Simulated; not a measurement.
# CH8AlNSi: one molecule under many settings, part 2 of 2

Gaussian basis; the settings change from run to run.

### Step 6. wB97/aug-cc-pVDZ

Options: density fitting with cc-pVTZ-jkfit, finite nuclei, a point charge of 1.00 e beside it, relativity set to none, the search for lower states set to light.

in.yaml

```yaml
crystal:
  periodic: [false, false, false]
  atoms:
    - {symbol: C, position_ang: [-0.858076, 1.710159, -0.093839]}
    - {symbol: N, position_ang: [-0.965601, 0.663037, 0.898691]}
    - {symbol: Al, position_ang: [-0.161134, -0.911599, 0.971766]}
    - {symbol: Si, position_ang: [1.394527, -1.531674, -0.819766]}
    - {symbol: H, position_ang: [-1.818562, 1.925231, -0.576794]}
    - {symbol: H, position_ang: [-0.482031, 2.648373, 0.330893]}
    - {symbol: H, position_ang: [-0.161358, 1.408268, -0.879340]}
    - {symbol: H, position_ang: [-1.605249, 0.913999, 1.639233]}
    - {symbol: H, position_ang: [-0.517100, -1.822857, 2.221986]}
    - {symbol: H, position_ang: [1.530777, -0.481626, -1.870297]}
    - {symbol: H, position_ang: [0.958805, -2.783156, -1.505844]}
    - {symbol: H, position_ang: [2.762001, -1.793356, -0.282688]}
basis:
  gaussian: {orbitals: aug-cc-pVDZ, fitting: {mean_field: cc-pVTZ-jkfit}, nuclear_model: gaussian, point_charges: [{charge: 1.00, position_ang: [6.052, -0.384, 0.762]}]}
hamiltonian: {xc: {name: wB97}, pseudopotentials: {relativity: none}}
scf: {lower_state_search: light}
output: {forces: true}
```

Run with:

```console
> dft run in.yaml --threads 4 --pin off --events-out ev --progress --plain --max-ram 10444MiB
```

Log (excerpt; [...] marks lines left out):

```text
Functional definition: wB97
  name "wB97"
  cite "Chai & Head-Gordon, J. Chem. Phys. 128, 084106 (2008) doi:10.1063/1.2834918"
  cite "Becke, J. Chem. Phys. 107, 8554 (1997) doi:10.1063/1.475007"
[...]
  # The coefficients of nought are those of the uniform gas.
[...]
      + integral(e_c_pw_opposite_spin*poly(b97_u_opposite, 1, cos1, cos2, cos3, cos4))
640 factors; integrals over basis functions are off by at most 2.8e-1 eV
640 factors; integrals over basis functions are off by at most 4.4e-2 eV
[...]
mean field -17131.58559761 eV, -629.5741585062 hartree, gradient 2.0e-5 eV, S^2 0.000000; 0 other end points of the search recorded, 0 dependent functions left out
[...]
reference -17131.58557131 eV, -629.5741575397 hartree; 24, 24 occupied and 148, 148 virtual orbitals, 640 factors
Total energy: -17131.58557131 eV, -629.5741575397 hartree
[...]
Atom 2 at    -0.161134    -0.911599     0.971766 Å, force    -0.044537    -0.439731     0.193219 eV/Å
Atom 3 at     1.394527    -1.531674    -0.819766 Å, force    -0.481269     0.059302    -0.028789 eV/Å
Atom 4 at    -1.818562     1.925231    -0.576794 Å, force    -0.164834     0.031434    -0.086051 eV/Å
Atom 5 at    -0.482031     2.648373     0.330893 Å, force     0.061530     0.189914     0.092072 eV/Å
Atom 6 at    -0.161358     1.408268    -0.879340 Å, force     0.179813    -0.085802    -0.230918 eV/Å
Atom 7 at    -1.605249     0.913999     1.639233 Å, force    -0.151406     0.045021     0.126721 eV/Å
Atom 8 at    -0.517100    -1.822857     2.221986 Å, force     0.110828    -0.027181    -0.058859 eV/Å
Atom 9 at     1.530777    -0.481626    -1.870297 Å, force     0.112887     0.134118    -0.080893 eV/Å
Atom 10 at     0.958805    -2.783156    -1.505844 Å, force     0.065138    -0.113361    -0.015468 eV/Å
Atom 11 at     2.762001    -1.793356    -0.282688 Å, force     0.452480    -0.026230     0.129848 eV/Å
Dipole moment:    -0.510390     0.228513     0.015170 e Å
```

Wall time 4.4 s (4 threads of Intel Xeon Platinum 8375C at 2.90GHz, shared host).

Largest force 0.486 eV/Å, dipole 2.69 D.

### Step 7. r2SCAN/cc-pVTZ

Options: charge -1, multiplicity 2, density fitting with cc-pVTZ-jkfit, a grid of angular degree 23, finite nuclei, D4 dispersion.

in.yaml: that of step 6 with these lines changed.

```diff
@@ -16,5 +16,5 @@
 basis:
-  gaussian: {orbitals: aug-cc-pVDZ, fitting: {mean_field: cc-pVTZ-jkfit}, nuclear_model: gaussian, point_charges: [{charge: 1.00, position_ang: [6.052, -0.384, 0.762]}]}
-hamiltonian: {xc: {name: wB97}, pseudopotentials: {relativity: none}}
-scf: {lower_state_search: light}
-output: {forces: true}
+  gaussian: {orbitals: cc-pVTZ, fitting: {mean_field: cc-pVTZ-jkfit}, final_grid: {core_spheres: 8, valence_spheres: 7, degree: 23}, nuclear_model: gaussian}
+total_charge: -1
+magnetization: {spin_polarized: true, initial_magnetization: 1}
+hamiltonian: {xc: {name: r2SCAN}, dispersion: d4}
```

Same command.

Log:

```text
Functional definition: r2SCAN
  name "r2SCAN"
  cite "Furness, Kaplan, Ning, Perdew & Sun, J. Phys. Chem. Lett. 11, 8208 (2020) doi:10.1021/acs.jpclett.0c02405"
  cite "Furness, Kaplan, Ning, Perdew & Sun, J. Phys. Chem. Lett. 11, 9248 (2020) doi:10.1021/acs.jpclett.0c03077"
  parent r2scan
  parameter k0 = 0.174
  parameter k1 = 0.065
  parameter a1 = 4.9479
  exchange = r2scan_x(k0 = k0, k1 = k1, a1 = a1)
  correlation = r2scan_c
640 factors; integrals over basis functions are off by at most 7.4e-1 eV
mean field evaluation 1: about -17125.9752 eV, gradient 3.1e1 eV
mean field evaluation 2: about -17118.2803 eV, gradient 5.1e1 eV
mean field evaluation 4: about -17130.5237 eV, gradient 2.6e0 eV
mean field evaluation 8: about -17130.5558 eV, gradient 7.6e-2 eV
mean field evaluation 16: about -17130.5559 eV, gradient 9.7e-5 eV
mean field -17130.55590255 eV, -629.5363179109 hartree, gradient 4.1e-5 eV, S^2 0.759818; 0 other end points of the search recorded, 0 dependent functions left out
reference -17130.55592124 eV, -629.5363185978 hartree; 25, 24 occupied and 215, 216 virtual orbitals, 640 factors
Total energy: -17130.62522008 eV, -629.5388652832 hartree
```

Wall time 2.5 s (4 threads of Intel Xeon Platinum 8375C at 2.90GHz, shared host).

⟨S²⟩ 0.760.

### Step 8. B97M-V/6-31G

Options: relativity set to scalar.

in.yaml: that of step 7 with these lines changed.

```diff
@@ -16,5 +16,3 @@
 basis:
-  gaussian: {orbitals: cc-pVTZ, fitting: {mean_field: cc-pVTZ-jkfit}, final_grid: {core_spheres: 8, valence_spheres: 7, degree: 23}, nuclear_model: gaussian}
-total_charge: -1
-magnetization: {spin_polarized: true, initial_magnetization: 1}
-hamiltonian: {xc: {name: r2SCAN}, dispersion: d4}
+  gaussian: {orbitals: 6-31G}
+hamiltonian: {xc: {name: B97M-V}, pseudopotentials: {relativity: scalar}}
```

Same command.

Log (excerpt; [...] marks lines left out):

```text
Functional definition: B97M-V
  name "B97M-V"
  cite "Mardirossian & Head-Gordon, J. Chem. Phys. 142, 074111 (2015) doi:10.1063/1.4907719"
  cite "Becke, J. Chem. Phys. 107, 8554 (1997) doi:10.1063/1.475007"
  cite "Vydrov & Van Voorhis, J. Chem. Phys. 133, 244103 (2010) doi:10.1063/1.3521275"
  # Of w^i u^j: cxij and so on, Table III.
[...]
  gx(w, u) = cx00 + cx01*u + cx02*u^2 + (cx10 + cx11*u)*w
  gss(w, u) = css00 + css02*u^2 + css10*w + (css32*w^3 + css42*w^4)*u^2
  gos(w, u) = cos00 + cos01*u + cos03*u^3 + cos10*w + cos32*w^3*u^2
[...]
      + integral(e_c_pw_mod_opposite_spin*gos(b97_w_opposite, b97_u_opposite)) + vv10(b, c)
796 factors; integrals over basis functions are off by at most 2.0e-4 eV
[...]
mean field -17152.81937866 eV, -630.3544855671 hartree, gradient 2.5e-5 eV, S^2 0.000000; 0 other end points of the search recorded, 0 dependent functions left out
reference -17152.81944629 eV, -630.3544880526 hartree; 24, 24 occupied and 36, 36 virtual orbitals, 796 factors
Total energy: -17152.81944629 eV, -630.3544880526 hartree
Relativity: scalar
```

Wall time 1.9 s (4 threads of Intel Xeon Platinum 8375C at 2.90GHz, shared host).

### Step 9. CAM-B3LYP/6-31++G**

This run has charge -1, multiplicity 2, atoms shaken by 0.03 Å, a point charge of 1.00 e beside it.

in.yaml

```yaml
crystal:
  periodic: [false, false, false]
  atoms:
    - {symbol: C, position_ang: [-0.876642, 1.702184, -0.113171]}
    - {symbol: N, position_ang: [-0.948943, 0.663739, 0.881112]}
    - {symbol: Al, position_ang: [-0.177050, -0.890584, 0.948429]}
    - {symbol: Si, position_ang: [1.390045, -1.530808, -0.867325]}
    - {symbol: H, position_ang: [-1.798424, 1.886003, -0.503300]}
    - {symbol: H, position_ang: [-0.506353, 2.609836, 0.333297]}
    - {symbol: H, position_ang: [-0.112208, 1.355456, -0.876130]}
    - {symbol: H, position_ang: [-1.565193, 0.985498, 1.631199]}
    - {symbol: H, position_ang: [-0.498672, -1.840712, 2.267492]}
    - {symbol: H, position_ang: [1.550567, -0.525001, -1.895521]}
    - {symbol: H, position_ang: [0.972020, -2.745836, -1.527655]}
    - {symbol: H, position_ang: [2.784454, -1.819233, -0.292981]}
basis:
  gaussian: {orbitals: "6-31++G**", point_charges: [{charge: 1.00, position_ang: [6.837, -0.558, 0.315]}]}
total_charge: -1
magnetization: {spin_polarized: true, initial_magnetization: 1}
hamiltonian: {xc: {name: CAM-B3LYP}}
```

The command is unchanged.

Log (excerpt; [...] marks lines left out):

```text
Functional definition: CAM-B3LYP
  name "CAM-B3LYP"
  cite "Yanai, Tew & Handy, Chem. Phys. Lett. 393, 51 (2004) doi:10.1016/j.cplett.2004.06.011"
  cite "Iikura, Tsuneda, Yanai & Hirao, J. Chem. Phys. 115, 3540 (2001) doi:10.1063/1.1383587"
  cite "Becke, Phys. Rev. A 38, 3098 (1988) doi:10.1103/PhysRevA.38.3098"
  cite "Lee, Yang & Parr, Phys. Rev. B 37, 785 (1988) doi:10.1103/PhysRevB.37.785"
  cite "Vosko, Wilk & Nusair, Can. J. Phys. 58, 1200 (1980) doi:10.1139/p80-159"
[...]
  # Exact exchange under (alpha + beta erf(omega r))/r, Becke's under what is left of 1/r.
[...]
1368 factors; their error is unknown
419 factors; integrals over basis functions are off by at most 3.1e-5 eV
[...]
a density is far from that of the atoms, so the factors are made again for it
1211 factors; integrals over basis functions are off by at most 1.4e-3 eV
437 factors; integrals over basis functions are off by at most 2.8e-5 eV
[...]
mean field -17133.26314351 eV, -629.6358071811 hartree, gradient 2.6e-5 eV, S^2 0.750248; 0 other end points of the search recorded, 0 dependent functions left out
reference -17133.26329792 eV, -629.6358128555 hartree; 25, 24 occupied and 107, 108 virtual orbitals, 1211 factors
Total energy: -17133.26329792 eV, -629.6358128555 hartree
```

Wall time 6.5 s (4 threads of Intel Xeon Platinum 8375C at 2.90GHz, shared host); peak memory 0.55 GiB.

⟨S²⟩ 0.750.

### Step 10. PBE0/def2-mTZVPP

Set apart from the defaults: coordinates scaled by 0.96, D3(BJ) dispersion.

in.yaml

```yaml
crystal:
  periodic: [false, false, false]
  atoms:
    - {symbol: C, position_ang: [-0.823753, 1.641753, -0.090085]}
    - {symbol: N, position_ang: [-0.926977, 0.636515, 0.862743]}
    - {symbol: Al, position_ang: [-0.154689, -0.875135, 0.932895]}
    - {symbol: Si, position_ang: [1.338746, -1.470407, -0.786975]}
    - {symbol: H, position_ang: [-1.745819, 1.848222, -0.553722]}
    - {symbol: H, position_ang: [-0.462750, 2.542438, 0.317657]}
    - {symbol: H, position_ang: [-0.154903, 1.351938, -0.844166]}
    - {symbol: H, position_ang: [-1.541039, 0.877439, 1.573664]}
    - {symbol: H, position_ang: [-0.496416, -1.749942, 2.133107]}
    - {symbol: H, position_ang: [1.469546, -0.462361, -1.795485]}
    - {symbol: H, position_ang: [0.920453, -2.671830, -1.445610]}
    - {symbol: H, position_ang: [2.651521, -1.721622, -0.271380]}
basis:
  gaussian: {orbitals: def2-mTZVPP}
hamiltonian: {xc: {name: PBE0}, dispersion: d3bj}
```

The command is unchanged.

Log:

```text
Functional definition: PBE0
  name "PBE0"
  cite "Adamo & Barone, J. Chem. Phys. 110, 6158 (1999) doi:10.1063/1.478522"
  cite "Perdew, Burke & Ernzerhof, Phys. Rev. Lett. 77, 3865 (1996) doi:10.1103/PhysRevLett.77.3865"
  parent pbe
  parameter a = 0.25
  parameter kappa = 0.804
  parameter beta = 0.06672455060314922
  exchange = (1 - a)*pbe_x(kappa = kappa, mu = beta*pi^2/3) + a*exact_x
  correlation = pbe_c(beta = beta)
1311 factors; their error is unknown
mean field evaluation 1: about -17114.8875 eV, gradient 6.4e1 eV
mean field evaluation 2: about -17091.9402 eV, gradient 1.1e2 eV
mean field evaluation 4: about -17123.1254 eV, gradient 5.8e0 eV
mean field evaluation 8: about -17123.1976 eV, gradient 4.0e-2 eV
mean field evaluation 16: about -17123.3062 eV, gradient 1.6e-5 eV
mean field -17123.30621119 eV, -629.2698966675 hartree, gradient 1.6e-5 eV, S^2 0.000000; 0 other end points of the search recorded, 0 dependent functions left out
reference -17123.30624978 eV, -629.2698980855 hartree; 24, 24 occupied and 108, 108 virtual orbitals, 1311 factors
Total energy: -17123.51951726 eV, -629.2777355210 hartree
```

Wall time 1.2 s (4 threads of Intel Xeon Platinum 8375C at 2.90GHz, shared host).

### Step 11. All runs side by side

| level | charge | multiplicity | geometry | functions | energy (eV) | time |
| --- | --- | --- | --- | --- | --- | --- |
| wB97X-V/6-31++G** | 0 | 1 | relaxed | 132 | -17128.703 | 5 s |
| r2SCAN50/x2c-TZVPPall | 0 | 1 | shaken | 258 | -17156.243 | 22 s |
| RPBE/def2-SVP | 0 | 1 | shaken, point charge | 104 | -17118.338 | 0.85 s |
| wB97/6-31G* | 0 | 1 | relaxed | 84 | -17130.321 | 1.6 s |
| wB97/aug-cc-pVDZ | 0 | 1 | relaxed, point charge | 172 | -17131.586 | 4.4 s |
| r2SCAN/cc-pVTZ | -1 | 2 | relaxed | 240 | -17130.625 | 2.5 s |
| B97M-V/6-31G | 0 | 1 | relaxed | 60 | -17152.819 | 1.9 s |
| CAM-B3LYP/6-31++G** | -1 | 2 | shaken, point charge | 132 | -17133.263 | 6.5 s |
| PBE0/def2-mTZVPP | 0 | 1 | scaled | 132 | -17123.520 | 1.2 s |

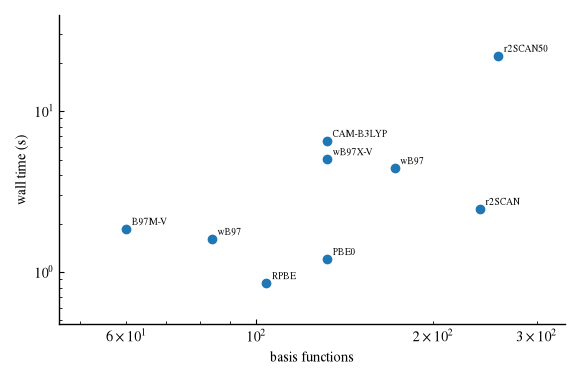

Wall time against the number of basis functions (shared host).

### Step 12. Results

This closing draws on all 2 parts.

```
                                         quantity                        value
                                             runs                            9
                                         quickest        RPBE/def2-SVP, 0.85 s
                                          slowest  r2SCAN50/x2c-TZVPPall, 22 s
spread of total energies, same state and geometry                      24.1 eV
                  dipole, same state and geometry               1.50 to 1.63 D
```

What this shows: Run time spans a factor of 26, from RPBE/def2-SVP to r2SCAN50/x2c-TZVPPall. The jobs differ in tasks and options as well as level. The totals spread over 24 eV; they can't be compared across methods or bases. Some of these runs are scalar-relativistic and others not, which shifts the totals of all-electron atoms past neon by several eV an atom and more; core potentials, where a basis has them, take the core out of the total altogether. At the PBE0-D4/def2-TZVP geometry and in the same state, the sound runs without point charges leave forces up to 0.42 eV/Å (wB97X-V/6-31++G**).
